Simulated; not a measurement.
**Bands, cutoff and cost in G0W0 for SiO2 (Ima2)**

Aim: see how the G0W0 gap of SiO2 (Ima2) on r2SCAN moves with empty bands and screening cutoff, and what each rung costs.

Calculated with an electronic-structure code; G0W0 on r2SCAN, plane waves, PAW.

## (1) The starting structure

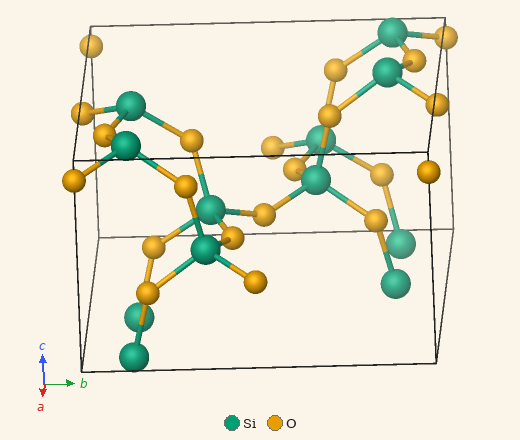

The starting structure, seen slightly off an axis (silicon teal, oxygen orange). This picture shows the conventional cell, with its axes. Bonds to atoms that aren't drawn are left out. Some periodic images of atoms are drawn too.

The cell and positions come from the Crystallography Open Database and are kept as given unless a step says otherwise.

## (2) 678 empty bands, screening to 130 eV

G0W0 replaces the xc potential by the self-energy, built once from these orbitals. Only a window of levels is corrected, while the sums run over the empty bands that the input names. This step takes hard PAW files.

Input file input.yaml:

```yaml
crystal:
  lattice:
    - [-5.1085, 3.97895, 2.47825]
    - [5.1085, -3.97895, 2.47825]
    - [5.1085, 3.97895, -2.47825]
  atoms:
    - { symbol: Si, position: [0.8566, 0.60183, 0.45843] }
    - { symbol: Si, position: [0.1434, 0.39817, 0.54157] }
    - { symbol: Si, position: [0.8566, 0.89817, 0.75477] }
    - { symbol: Si, position: [0.1434, 0.10183, 0.24523] }
    - { symbol: O, position: [0.87536, 0.7641, 0.26992] }
    - { symbol: O, position: [0.49418, 0.60544, 0.73008] }
    - { symbol: O, position: [0.87536, 0.10544, 0.61126] }
    - { symbol: O, position: [0.49418, 0.2641, 0.38874] }
    - { symbol: O, position: [0.9661, 0.79157, 0.67453] }
    - { symbol: O, position: [0.11704, 0.29157, 0.32547] }
    - { symbol: O, position: [0.09431, 0.59431, 0.5] }
    - { symbol: O, position: [0.09431, 0.09431, 0.0] }
kpoints:
  mp_grid: { grid: [4, 4, 4] }
hamiltonian:
  xc: r2scan
  pseudopotentials: { kind: paw, source: dft }
scf:
  occupations: { method: fixed }
gw:
  n_empty_bands: 678
  ecut_chi: 130.0
  qp_bands: [v4, c4]
  qp_kpoints: band_edges
  screening: { model: contour_deformation }
```

The run is started by

```console
$ dft run input.yaml --threads 16 --pin off --max-ram 82944MiB --backend cuda --events-out ev --progress --plain --runs-dir out --devices 1 --max-vram 78GiB
```

Numbers of over 12 decimals in the logs are rounded to 6 here.

The program printed:

```text
GPUs: using 1 of 1 available (devices: 1).
Engine: dft, aarch64-unknown-linux-gnu
Pseudopotentials: kind: paw
Pseudopotential: Si, paw, valence charge 4, recommended cutoff 580 eV (meta_gga), Si.paw
Pseudopotential: O, paw, valence charge 6, recommended cutoff 1050 eV (meta_gga), O.paw
Functional definition: r2SCAN
  parameter k0 = 0.174
  parameter k1 = 0.065
  parameter a1 = 4.9479
  exchange = r2scan_x(k0 = k0, k1 = k1, a1 = a1)
  correlation = r2scan_c
concurrent solve slots: 9 of 16 are kept, ahead of what memory takes: no pass of the eigensolver takes more rounds on 9
[...]
Crystal: 12 atoms, lattice volume = 201.496 Å³
Basis set: ecut = 1050 eV, 15527 PW (Γ), exchange–correlation on 360×360×360 points (64 copies of the dense FFT grid, shifted against one another)
Bands: 44, of which v1, the nominal top of the filled ones, is band 32 counted from 1 (31 counted from 0)
Symmetry: 4 space group operations
Space group: Ima2 (ITA 46), of the structure as read, at distance tolerance 5.9e-5 Å
k-points: 18 of 64 (time reversal used)
Non-local potential: Si, projectors of the file, l = 0: 2, l = 1: 3, l = 2: 1
Non-local potential: O, projectors of the file, l = 0: 2, l = 1: 2, l = 2: 1
PAW form: soft (Blöchl's): semilocal exchange-correlation on the pseudo side does not see the compensation charge
PAW frozen core: Si, all of its file regenerated for the run's functional, with its waves, projectors, charges, couplings and local potential (the file was generated under x = pbe(κ = 0.804, μ = 0.219515), c = pbe(β = 0.066725))
PAW frozen core: O, regenerated for the run's functional (the file was generated under x = pbe(κ = 0.804, μ = 0.219515), c = pbe(β = 0.066725))
PAW one-centre angular grid: Si, 302 points (default); XC on 160 Gauss nodes
PAW one-centre angular grid: O, 302 points (default); XC on 160 Gauss nodes
Initial density: superposition of atomic densities (chi_scale 0.1, normalization cell, long waves kept (reshape's long-wave potential 0.04 eV rms))
Initial wavefunctions: pseudopotential atomic-orbital guess
[...]
Functional: x = r2scan, c = r2scan; τ floored in thin density (d = 2e-4 eV/Å³)
SCF iter   1: F=—  HF=-7128.022418 eV  |F-HF|=—  |Δ(HF+E_count)|=         —  Δρ=1.13e-1  dr2=2.34e1  dr2_τ=1.10e1  ethr=3.10e-3  ⟨swp⟩=5.6  Hψ=3767  notcnv=0  defer=169
preconditioner: auto → Resta (q_TF=auto, 2.254 Å⁻¹)  ε∞=2.2  [insulator: Δε(μ)=7.943 eV  Ē_g=18.985 eV  n_scr=44 (ndim 8)  ℏωp=20.9 eV  f_vac=0.247  ε∞_Penn≈2.2]
SCF iter   2: F=—  HF=-7122.091339 eV  |F-HF|=—  |Δ(HF+E_count)|=    5.93e0  Δρ=3.99e-2  dr2=1.35e0  dr2_τ=3.22e0  ethr=3.10e-3  ⟨swp⟩=4.1  Hψ=2108  notcnv=0  defer=167
SCF iter   3: F=—  HF=-7122.558152 eV  |F-HF|=—  |Δ(HF+E_count)|=   4.67e-1  Δρ=1.92e-2  dr2=4.11e-1  dr2_τ=7.83e-2  ethr=2.11e-3  ⟨swp⟩=2.9  Hψ=794  notcnv=0  defer=174
SCF iter   4: F=—  HF=-7122.637434 eV  |F-HF|=—  |Δ(HF+E_count)|=   7.93e-2  Δρ=1.59e-3  dr2=4.77e-3  dr2_τ=1.22e-3  ethr=6.42e-4  ⟨swp⟩=4.0  Hψ=1370  notcnv=0  defer=180
SCF iter   5: F=—  HF=-7122.642830 eV  |F-HF|=—  |Δ(HF+E_count)|=   5.40e-3  Δρ=6.03e-4  dr2=6.80e-4  dr2_τ=2.99e-4  ethr=7.45e-6  ⟨swp⟩=3.9  Hψ=1329  notcnv=0  defer=180
SCF iter   6: F=—  HF=-7122.643551 eV  |F-HF|=—  |Δ(HF+E_count)|=   7.21e-4  Δρ=3.64e-4  dr2=2.05e-4  dr2_τ=1.17e-4  ethr=1.06e-6  ⟨swp⟩=3.4  Hψ=1379  notcnv=0  defer=180
SCF iter   7: F=—  HF=-7122.643724 eV  |F-HF|=—  |Δ(HF+E_count)|=   1.73e-4  Δρ=7.27e-5  dr2=1.12e-5  dr2_τ=5.66e-6  ethr=3.20e-7  ⟨swp⟩=3.0  Hψ=1281  notcnv=0  defer=180
SCF iter   8: F=—  HF=-7122.643793 eV  |F-HF|=—  |Δ(HF+E_count)|=   6.88e-5  Δρ=1.37e-5  dr2=6.17e-7  dr2_τ=3.27e-8  ethr=1.75e-8  ⟨swp⟩=2.9  Hψ=1180  notcnv=0  defer=179
SCF iter   9: F=-7122.643801 eV  HF=-7122.643801 eV  |F-HF|=1.32e-7  |Δ(HF+E_count)|=   8.01e-6  Δρ=3.22e-6  dr2=1.66e-8  dr2_τ=4.64e-9  ethr=1.56e-10  ⟨swp⟩=19.1  Hψ=4911  notcnv=0
SCF 1 converged in 9 iterations: F = -7122.643801 eV  dr2 = 1.66e-8
  greatest PAW one-centre occupation: 0.518 electrons in one spin orbital (limit 2), on the O atom at site 7 (counted from 0), in its partial waves of l = 0
[...]
SCF converged after 9 iterations
[...]
10    36      9.0680    -5.4221    -2.7282    -9.2881  0.8856    10.2120    10.2058  root
    11    29     -1.3891   -25.9697     3.7901   -20.3697  0.8221    -3.2242    -3.1990  root
    11    30     -1.3492   -26.4504     3.7997   -20.8915  0.8222    -3.1315    -3.1084  root
    11    31     -0.8371   -26.4273     3.7492   -20.9648  0.8230    -2.5719    -2.5504  root
    11    32     -0.5743   -26.7949     3.7606   -21.3583  0.8232    -2.2703    -2.2502  root
    11    33      8.0070    -6.2498    -2.8359   -10.2650  0.8865     9.1926     9.1862  root
    11    34      9.0013    -4.6883    -2.5912    -8.2999  0.8916    10.0266    10.0217  root
    11    35      9.2119    -6.5426    -3.2651   -11.1818  0.8767    10.5957    10.5861  root
    11    36      9.2949    -7.0978    -3.2534   -11.7745  0.8748    10.7288    10.7182  root
    12    29     -1.3692   -26.1469     3.8000   -20.5545  0.8221    -3.1861    -3.1616  root
    12    30     -1.3293   -26.3402     3.8090   -20.7687  0.8215    -3.1153    -3.0918  root
    12    31     -0.7750   -26.4630     3.7516   -20.9988  0.8232    -2.5090    -2.4876  root
    12    32     -0.5392   -26.7758     3.7551   -21.3443  0.8235    -2.2356    -2.2156  root
    12    33      8.1251    -7.0222    -3.0097   -11.3610  0.8795     9.4627     9.4542  root
    12    34      8.3900    -4.0644    -2.3366    -7.2445  0.8999     9.2366     9.2335  root
    12    35      8.5340    -7.2427    -3.1267   -11.7437  0.8775     9.9176     9.9082  root
    12    36      9.3174    -6.6847    -3.3248   -11.4311  0.8744    10.7494    10.7389  root
    13    29     -1.4824   -25.9385     3.8057   -20.3176  0.8215    -3.3232    -3.2975  root
    13    30     -1.3122   -26.3503     3.8053   -20.7871  0.8216    -3.0935    -3.0701  root
    13    31     -0.6575   -26.5704     3.7551   -21.1203  0.8233    -2.3733    -2.3525  root
    13    32     -0.6072   -26.7473     3.7534   -21.3092  0.8235    -2.3121    -2.2918  root
    13    33      7.6727    -5.9588    -2.7147    -9.7991  0.8885     8.8039     8.7983  root
    13    34      8.8912    -6.4063    -2.9892   -10.6905  0.8804    10.1944    10.1862  root
    13    35      9.0114    -7.2725    -3.2780   -11.9915  0.8739    10.4630    10.4524  root
[...]
17    29     -1.4973   -25.9427     3.7802   -20.3593  0.8223    -3.3255    -3.3004  root
    17    30     -1.0968   -26.6524     3.7989   -21.1402  0.8220    -2.8318    -2.8102  root
    17    31     -0.6117   -26.5428     3.7541   -21.0923  0.8235    -2.3289    -2.3082  root
    17    32     -0.5889   -26.7338     3.7483   -21.2988  0.8237    -2.2958    -2.2756  root
    17    33      7.9277    -5.6259    -2.6635    -9.3821  0.8895     9.0257     9.0204  root
    17    34      7.9584    -7.2975    -3.0723   -11.7102  0.8795     9.3074     9.2988  root
    17    35      8.5711    -5.1144    -2.6205    -8.7798  0.8915     9.6209     9.6159  root
    17    36      8.9347    -6.8710    -2.9824   -11.1769  0.8785    10.2668    10.2581  root
```

It took 1.8 min on 1 × NVIDIA GB200 (shared by 2 runs) with 16 threads of Arm Neoverse V2, shared host; peak memory 9.6 GiB.

The column dr2 measures how far the density is from self-consistency, as an energy; F and HF (Harris–Foulkes) agree once it is small.

This step gave:

| Property | Result |
| --- | --- |
| bands summed | 710 |
| RPA ε∞ on this mesh (eigenvalues) | 1.840, 1.888, 1.918 |
| plane waves in the screening matrix | 691 |
| q-points in the mesh | 64 |
| G0W0 gap on the mesh | 9.166 eV |
| k of the valence top | 0, -0.5, -0.5 |
| k of the conduction bottom | 0, 0, 0 |
| starting gap on the mesh | 6.475 eV |
| Z at the valence top | 0.8233 |
| Z at the conduction bottom | 0.8943 |
| least direct G0W0 gap on the computed points | 9.499 eV |

The gap on the mesh goes from 6.47 eV to 9.17 eV, a correction of +2.69 eV. Between the two edge states, bare exchange in place of the xc potential would open the gap by 9.16 eV, and correlation takes back 6.47 eV.

## (3) 1392 empty bands, screening to 210 eV

Bands and screening cutoff are moved together, since each hides the error of the other.

input.yaml: that of step 2 with these lines changed.

```diff
@@ -26,4 +26,4 @@
 gw:
-  n_empty_bands: 678
-  ecut_chi: 130.0
+  n_empty_bands: 1392
+  ecut_chi: 210.0
   qp_bands: [v4, c4]
```

The program printed:

```text
GPUs: using 1 of 1 available (devices: 1).
[...]
Crystal: 12 atoms, lattice volume = 201.496 Å³
Basis set: ecut = 1050 eV, 15527 PW (Γ), exchange–correlation on 360×360×360 points (64 copies of the dense FFT grid, shifted against one another)
Bands: 44, of which v1, the nominal top of the filled ones, is band 32 counted from 1 (31 counted from 0)
[... 1 set-up line as in the run before ...]
[...]
k-points: 18 of 64 (time reversal used)
[...]
SCF iter   1: F=—  HF=-7128.022418 eV  |F-HF|=—  |Δ(HF+E_count)|=         —  Δρ=1.13e-1  dr2=2.34e1  dr2_τ=1.10e1  ethr=3.10e-3  ⟨swp⟩=5.6  Hψ=3767  notcnv=0  defer=169
[...]
SCF iter   9: F=-7122.643801 eV  HF=-7122.643801 eV  |F-HF|=1.32e-7  |Δ(HF+E_count)|=   8.01e-6  Δρ=3.22e-6  dr2=1.66e-8  dr2_τ=4.64e-9  ethr=1.56e-10  ⟨swp⟩=19.1  Hψ=4911  notcnv=0
SCF 1 converged in 9 iterations: F = -7122.643801 eV  dr2 = 1.66e-8
[...]
SCF converged after 9 iterations
[...]
10    36      9.0680    -5.4221    -2.8224    -9.2881  0.8849    10.1167    10.1116  root
    11    29     -1.3891   -25.9697     3.5396   -20.3697  0.8191    -3.4829    -3.4495  root
    11    30     -1.3492   -26.4504     3.5400   -20.8915  0.8191    -3.3992    -3.3680  root
    11    31     -0.8371   -26.4273     3.4839   -20.9648  0.8199    -2.8449    -2.8157  root
    11    32     -0.5743   -26.7949     3.4873   -21.3583  0.8200    -2.5513    -2.5236  root
    11    33      8.0070    -6.2498    -2.9173   -10.2650  0.8856     9.1103     9.1049  root
    11    34      9.0013    -4.6883    -2.6730    -8.2999  0.8910     9.9440     9.9400  root
    11    35      9.2119    -6.5426    -3.3566   -11.1818  0.8761    10.5027    10.4945  root
[...]
17    33      7.9277    -5.6259    -2.7476    -9.3821  0.8886     8.9407     8.9362  root
    17    34      7.9584    -7.2975    -3.1611   -11.7102  0.8784     9.2173     9.2100  root
    17    35      8.5711    -5.1144    -2.7023    -8.7798  0.8908     9.5384     9.5342  root
    17    36      8.9347    -6.8710    -3.0817   -11.1769  0.8775    10.1661    10.1588  root
```

Wall time 4.4 min (1 × NVIDIA GB200 (shared by 2 runs) with 16 threads); peak memory 16 GiB.

This step gave:

```yaml
bands_summed: 1424
rpa_eps_infinity_on_this_mesh_eigenvalues: 1.838, 1.884, 1.914
plane_waves_in_the_screening_matrix: 1405
q_points_in_the_mesh: 64
g0w0_gap_on_the_mesh: 9.390 eV
k_of_the_valence_top: 0, -0.5, -0.5
k_of_the_conduction_bottom: 0, 0, 0
starting_gap_on_the_mesh: 6.475 eV
z_at_the_valence_top: 0.8201
z_at_the_conduction_bottom: 0.8934
least_direct_g0w0_gap_on_the_computed_points: 9.711 eV
```

Against the run with 4×4×4 mesh, 678 empty bands, screening to 130 eV, hard PAW files, the gap moves by +0.22 eV.

## (4) Changing the k mesh: 6×6×6 mesh, 678 empty bands, screening to 130 eV, hard PAW files

A second mesh at equal bands and cutoff isolates the sampling error. Bands and cutoff differ from the step before, so it is read against an earlier run that matches them.

input.yaml: that of step 3 with these lines changed.

```diff
@@ -19,3 +19,3 @@
 kpoints:
-  mp_grid: { grid: [4, 4, 4] }
+  mp_grid: { grid: [6, 6, 6] }
 hamiltonian:
@@ -26,4 +26,4 @@
 gw:
-  n_empty_bands: 1392
-  ecut_chi: 210.0
+  n_empty_bands: 678
+  ecut_chi: 130.0
   qp_bands: [v4, c4]
```

The program printed:

```text
GPUs: using 1 of 1 available (devices: 1).
[...]
Crystal: 12 atoms, lattice volume = 201.496 Å³
Basis set: ecut = 1050 eV, 15527 PW (Γ), exchange–correlation on 360×360×360 points (64 copies of the dense FFT grid, shifted against one another)
Bands: 44, of which v1, the nominal top of the filled ones, is band 32 counted from 1 (31 counted from 0)
[... 1 set-up line as in the run before ...]
[...]
k-points: 46 of 216 (time reversal used)
[...]
39    34      8.6920    -7.1959    -3.1066   -11.6783  0.8772    10.0772    10.0677  root
    39    35      8.8664    -8.1524    -3.4595   -13.1540  0.8706    10.4209    10.4086  root
[...]
45    33      7.9276    -5.6276    -2.6617    -9.3814  0.8895     9.0250     9.0197  root
    45    34      7.9584    -7.3010    -3.0706   -11.7102  0.8795     9.3056     9.2970  root
    45    35      8.5710    -5.1166    -2.6188    -8.7804  0.8916     9.6211     9.6161  root
    45    36      8.9346    -6.8725    -2.9815   -11.1767  0.8785    10.2661    10.2574  root
[key lines of the parts left out:]
SCF converged after 9 iterations
```

Wall time 11 min (1 × NVIDIA GB200 (shared by 2 runs) with 16 threads); peak memory 17 GiB.

Numbers from this step:

```
bands summed                                 : 710
RPA ε∞ on this mesh (eigenvalues)            : 1.840, 1.888, 1.918
plane waves in the screening matrix          : 691
G0W0 gap on the mesh                         : 9.162 eV
k of the valence top                         : 0, -0.5, -0.5
k of the conduction bottom                   : 0, 0, 0
starting gap on the mesh                     : 6.475 eV
least direct G0W0 gap on the computed points : 9.494 eV
```

Against the run with 4×4×4 mesh, 678 empty bands, screening to 130 eV, hard PAW files, the gap moves by −0.004 eV.

## (5) Convergence and cost

Times are wall times on 1 × NVIDIA GB200 (shared by 2 runs) with 16 threads of Arm Neoverse V2, shared host, good to a factor of about two.

| mesh | files | frequency | bands summed | cutoff (eV) | start (eV) | G0W0 (eV) | time | host memory (GiB) |
| --- | --- | --- | --- | --- | --- | --- | --- | --- |
| 4×4×4 | hard PAW | contour deformation | 710 | 130 | 6.475 | 9.166 | 1.8 min | 9.6 |
| 4×4×4 | hard PAW | contour deformation | 1424 | 210 | 6.475 | 9.390 | 4.4 min | 16 |
| 6×6×6 | hard PAW | contour deformation | 710 | 130 | 6.475 | 9.162 | 11 min | 17 |

How the two edges are built up, in eV (the quasiparticle level is the starting level plus Σx plus Σc less Vxc):

| run | edge | start | Σx | Σc | Vxc | Z | QP |
| --- | --- | --- | --- | --- | --- | --- | --- |
| 710 bands | valence top | -0.50 | -26.85 | 3.76 | -21.42 | 0.82 | -2.17 |
| 710 bands | conduction bottom | 5.97 | -5.62 | -2.71 | -9.35 | 0.89 | 6.99 |
| 1424 bands | valence top | -0.50 | -26.85 | 3.48 | -21.42 | 0.82 | -2.45 |
| 1424 bands | conduction bottom | 5.97 | -5.62 | -2.76 | -9.35 | 0.89 | 6.94 |

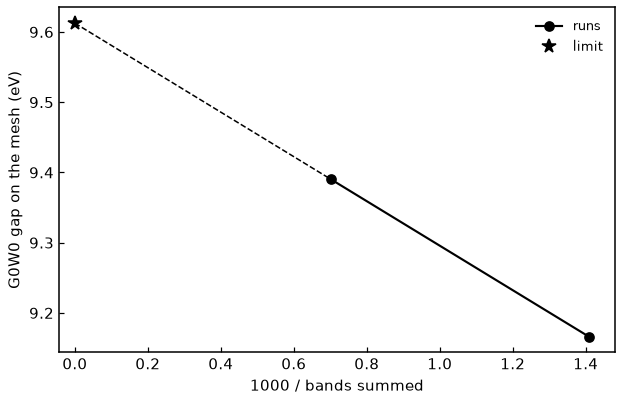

The gap against one over the number of bands; the dashed line carries the two highest rungs to the limit.

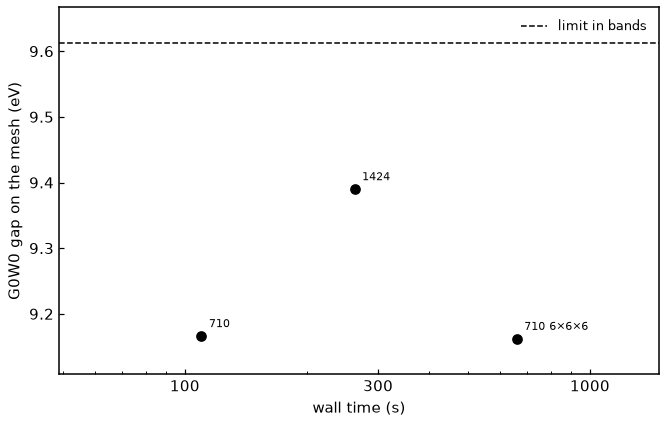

Result against wall time.

## (6) Outcome

```
710 bands, 130 eV                   : 9.166 eV
1424 bands, 210 eV                  : 9.390 eV
estimated limit in bands and cutoff : 9.61 eV
mesh and start                      : 4×4×4, r2SCAN
```

In words: A line in one over the bands through the two rungs gives 9.61 eV, +0.22 eV from the top rung; with two points alone it is an unchecked estimate. The rungs stand 0.45 eV (710 bands) and 0.22 eV (1424 bands) from it. From 710 to 1424 bands the gap moves by +0.22 eV while the time grows 2.4-fold. Σc changes by −0.28 eV at the valence top and −0.05 eV at the conduction bottom, so the valence edge carries most of the change. On the 6×6×6 mesh in place of 4×4×4 the gap differs by −0.004 eV, of which +0.00 eV is already in the start. Gaps are over the mesh's points; an edge off the mesh would be missed.

[Paths, hosts, dates, memory and timing lines, banners, echoed tables and standing remarks are left out of the program output.]

[Logs are printed without paths, hosts, clocks, repeated set-up lines and the standing remarks that a program may print on its own settings, such as how far it seeks lower states.]

[Runs of the session that timed out or met a known fault of the program may be left out.]

[Cells called generated may have been cut or substituted from an entry of the Crystallography Open Database or the Materials Project.]

[Hosts, paths, dates, database ids (printed as entryN), source tags and the programs' standing remarks are cut or masked in the printed files.]
